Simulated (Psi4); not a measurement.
# C4H6 (cyclobutene): wB97X/def2-SVP

What is the vertical singlet–triplet gap of C4H6 (cyclobutene) at wB97X/def2-SVP? 

The calculation is run with Psi4 1.11.

3 further runs of the same task are left out: 3 set aside as unsound or not needed.

**Experimental background.**

NIST CCCBDB quotes, for the gas: dipole moment 0.13 D.

How close the calculation comes is told below.

## (1) The molecule

C4H6 has 10 atoms, charge 0, and is taken as a singlet. As SMILES, `C1=CCC1`. The shape is that of a PBE0-D4/def2-TZVP optimisation.

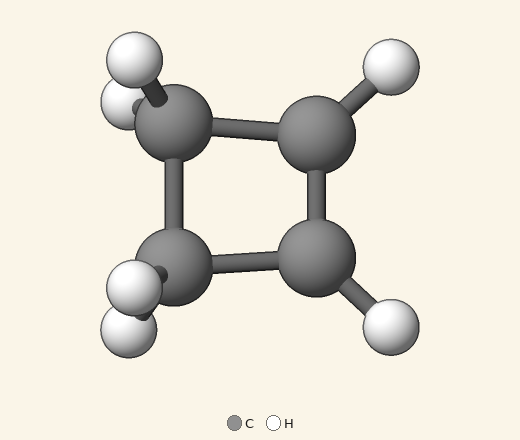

The structure, seen from a chosen angle (carbon grey, hydrogen white).

## (2) Energy and forces at wB97X/def2-SVP

Contents of calc.py:

```python
import psi4

psi4.set_memory('1600 MB')
psi4.set_num_threads(1)
psi4.set_output_file('c4h6.out', False)

m = psi4.geometry("""
0 1
C     -0.62360962     1.90956825    -0.73019017
C     -2.06925011     0.23016864     0.47167564
C      0.02966870    -1.67089584     0.78442531
C      1.71832797     0.29101782    -0.61964120
H     -0.97585457     3.76962567    -1.51348165
H     -4.03928959     0.21070446     1.03368019
H     -0.22449946    -3.46462388    -0.20919268
H      0.59998804    -2.07095086     2.72989836
H      3.28302120     1.04615238     0.49888770
H      2.45853369    -0.34770961    -2.44020334
units au
symmetry c1
""")

psi4.set_options({
    'basis': 'def2-SVP',
    'puream': True,
    'e_convergence': 1e-09,
    'd_convergence': 1e-08,
    'scf_type': 'pk',
    'dft_radial_points': 99,
    'dft_spherical_points': 590,
})

energy_value, wavefunction = psi4.gradient('wb97x', molecule=m, return_wfn=True)
psi4.oeprop(wavefunction, 'DIPOLE', 'LOWDIN_CHARGES', 'MULLIKEN_CHARGES')
print('gradient / Eh bohr^-1')
print(energy_value.np.round(6))
print(f'energy = {wavefunction.energy():.10f} Eh')
```

On the command line:

```sh
$ python calc.py
```

c4h6.out:

```text
[...]
  Running in c1 symmetry.
[...]
  Nuclear repulsion =  113.694935762293468
[...]
  Multiplicity = 1
[...]
  Nalpha       = 15
  Nbeta        = 15
[...]
    Number of basis functions: 86
[...]
   @RKS iter   1:  -155.67294038107283   -2.27114e-01   5.78243e-03 DIIS/ADIIS
[...]
   @RKS iter  11:  -155.81855599335921   -1.59162e-12   2.30725e-09 DIIS
[...]
    Orbital Energies [Eh]
    ---------------------
    Doubly Occupied:
       1A    -10.268872     2A    -10.268837     3A    -10.266615
       4A    -10.265881     5A     -0.988594     6A     -0.775149
       7A     -0.762397     8A     -0.622864     9A     -0.613570
      10A     -0.573351    11A     -0.489787    12A     -0.462456
      13A     -0.431202    14A     -0.420177    15A     -0.349030
[...]
  @RKS Final Energy:  -155.81855599335921
   => Energetics <=
    Nuclear Repulsion Energy =            113.6949357622934684
    One-Electron Energy =                -433.1408067974914502
    Two-Electron Energy =                 179.9559659374870364
    DFT Exchange-Correlation Energy =     -16.3286508956482699
    Empirical Dispersion Energy =           0.0000000000000000
    VV10 Nonlocal Energy =                  0.0000000000000000
    Total Energy =                       -155.8185559933592117
[...]
  -Total Gradient:
     Atom            X                  Y                   Z
    ------   -----------------  -----------------  -----------------
       1       -0.001728532829     0.000904169262     0.000064392604
       2       -0.001292037231     0.001484340958    -0.000352703639
       3       -0.001443076944    -0.003911248008     0.002192210946
       4        0.003670446463     0.002129482964    -0.001979027178
       5        0.001296469859    -0.006438497653     0.002687461908
       6        0.006847479093    -0.000006876118    -0.001913687414
       7        0.000844026120     0.005252627966     0.002831504717
       8       -0.001526548008     0.001193265232    -0.005630166121
       9       -0.004552221908    -0.002293580963    -0.003173029162
      10       -0.002147163738     0.001711323579     0.005269911944
[...]
 Multipole Moments:
 ------------------------------------------------------------------------------------
     Multipole            Electronic (a.u.)      Nuclear  (a.u.)        Total (a.u.)
 ------------------------------------------------------------------------------------
 L = 1.  Multiply by 2.5417464519 to convert [e a0] to [Debye]
 Dipole X            :         -1.0626918            1.1099155            0.0472236
 Dipole Y            :          0.8422317           -0.8796648           -0.0374331
 Dipole Z            :         -0.1013060            0.1058212            0.0045152
 Magnitude           :                                                    0.0604293
[...]
  Mulliken Charges: (a.u.)
   Center  Symbol    Alpha    Beta     Spin     Total
       1     C     3.04870  3.04870  0.00000 -0.09741
       2     C     3.04870  3.04870  0.00000 -0.09741
       3     C     2.99221  2.99221  0.00000  0.01558
       4     C     2.99221  2.99221  0.00000  0.01559
       5     H     0.49392  0.49392  0.00000  0.01216
       6     H     0.49392  0.49392  0.00000  0.01215
       7     H     0.48259  0.48259  0.00000  0.03482
       8     H     0.48258  0.48258  0.00000  0.03484
       9     H     0.48259  0.48259  0.00000  0.03483
      10     H     0.48258  0.48258  0.00000  0.03484
[...]
```

On the terminal:

```text
gradient / Eh bohr^-1
[[-1.729e-03  9.040e-04  6.400e-05]
 [-1.292e-03  1.484e-03 -3.530e-04]
 [-1.443e-03 -3.911e-03  2.192e-03]
 [ 3.670e-03  2.129e-03 -1.979e-03]
 [ 1.296e-03 -6.438e-03  2.687e-03]
 [ 6.847e-03 -7.000e-06 -1.914e-03]
 [ 8.440e-04  5.253e-03  2.832e-03]
 [-1.527e-03  1.193e-03 -5.630e-03]
 [-4.552e-03 -2.294e-03 -3.173e-03]
 [-2.147e-03  1.711e-03  5.270e-03]]
energy = -155.8185559934 Eh
```

It took 73 s on 1 thread of Intel Xeon at 2.50GHz (Skylake/Cascade Lake), shared host; peak memory 1 GiB.

## (3) The triplet, same level

Contents of job.dat:

```
memory 1600 mb

molecule {
  0 3
  C     -0.62360962     1.90956825    -0.73019017
  C     -2.06925011     0.23016864     0.47167564
  C      0.02966870    -1.67089584     0.78442531
  C      1.71832797     0.29101782    -0.61964120
  H     -0.97585457     3.76962567    -1.51348165
  H     -4.03928959     0.21070446     1.03368019
  H     -0.22449946    -3.46462388    -0.20919268
  H      0.59998804    -2.07095086     2.72989836
  H      3.28302120     1.04615238     0.49888770
  H      2.45853369    -0.34770961    -2.44020334
  units bohr
  symmetry c1
  no_reorient
  no_com
}

set basis def2-SVP
set reference uks
set puream true
set e_convergence 1e-09
set d_convergence 1e-08
set scf_type pk
set dft_radial_points 99
set dft_spherical_points 590
set maxiter 200

energy_value, wavefunction = gradient("wb97x", return_wfn=True)
oeprop(wavefunction, "QUADRUPOLE", "MAYER_INDICES", "MULLIKEN_CHARGES")
```

On the command line:

```sh
$ psi4 -i job.dat -o job.out -n 1
```

job.out (excerpt; [...] marks lines left out):

```text
[...]
  Running in c1 symmetry.
[...]
  Nuclear repulsion =  113.694935762293468
[...]
  Multiplicity = 3
[...]
  Nalpha       = 16
  Nbeta        = 14
[...]
    Number of basis functions: 86
[...]
   @UKS iter   1:  -155.49881415157827   -5.29880e-02   5.79035e-03 DIIS/ADIIS
[...]
   @UKS iter  11:  -155.65767976037878   -9.03810e-12   6.02899e-09 DIIS
[...]
   @S^2 Observed:                2.008261647E+00
[...]
  @UKS Final Energy:  -155.65767976037878
   => Energetics <=
    Nuclear Repulsion Energy =            113.6949357622934684
    One-Electron Energy =                -432.8971554531166248
    Two-Electron Energy =                 179.9124435321968178
    DFT Exchange-Correlation Energy =     -16.3679036017524488
    Empirical Dispersion Energy =           0.0000000000000000
    VV10 Nonlocal Energy =                  0.0000000000000000
    Total Energy =                       -155.6576797603787838
[...]
  -Total Gradient:
     Atom            X                  Y                   Z
    ------   -----------------  -----------------  -----------------
       1       -0.122713305966    -0.133493612290     0.097721092717
       2        0.113401074528     0.140871485413    -0.098605137963
       3        0.006172924934    -0.009106785960     0.002520679357
       4        0.010430797023    -0.004069069071    -0.000939749806
       5       -0.000431032297    -0.004299759625     0.002161332868
       6        0.004331882174     0.001215310236    -0.001794265045
       7        0.001210880793     0.007639161460     0.002299686779
       8       -0.001462699392     0.003068037168    -0.007242433355
       9       -0.006845085840    -0.003155282599    -0.002824557168
      10       -0.004136032401     0.001363012583     0.006699319089
[...]
 Multipole Moments:
[...]
  Mulliken Charges: (a.u.)
   Center  Symbol    Alpha    Beta     Spin     Total
       1     C     3.58118  2.54418  1.03701 -0.12536
       2     C     3.58120  2.54417  1.03703 -0.12536
       3     C     2.95116  3.02411 -0.07295  0.02473
       4     C     2.95115  3.02411 -0.07296  0.02474
       5     H     0.47018  0.51431 -0.04413  0.01551
       6     H     0.47018  0.51431 -0.04413  0.01550
       7     H     0.49873  0.45872  0.04001  0.04255
       8     H     0.49873  0.45870  0.04003  0.04257
       9     H     0.49874  0.45871  0.04003  0.04255
      10     H     0.49874  0.45869  0.04005  0.04257
[...]
```

Wall time 1.7 min (1 thread of Intel Xeon at 2.50GHz (Skylake/Cascade Lake), shared host); peak memory 1 GiB.

## (4) Results

Level: wB97X/def2-SVP.

| quantity | value |
| --- | --- |
| singlet: total energy | -155.81856 Eh |
| singlet: dipole moment | 0.15 D |
| singlet: HOMO energy | -9.50 eV |
| singlet: LUMO energy | 2.96 eV |
| singlet: HOMO–LUMO gap | 12.46 eV |
| singlet: largest force on an atom | 0.366 eV/Å |
| triplet: total energy | -155.65768 Eh |
| triplet: dipole moment | 0.40 D |
| triplet: HOMO energy (highest over α and β) | -5.06 eV |
| triplet: LUMO energy (lowest over α and β) | -1.42 eV |
| triplet: ⟨S²⟩ | 2.008 |
| triplet: largest force on an atom | 10.592 eV/Å |
| vertical energy of the triplet above the singlet | 4.378 eV |

What this shows: At this shape the triplet lies 4.38 eV (422 kJ/mol) above the singlet. The largest force (singlet) is 0.37 eV/Å: the shape isn't a stationary point for this species at this level. Mulliken charges (singlet) run from -0.10 on C1 to +0.03 on H8. At wB97X/def2-SVP: Experiment gives 0.13 D for the dipole moment (NIST CCCBDB), so the computed value is 0.02 D (18 %) too high.
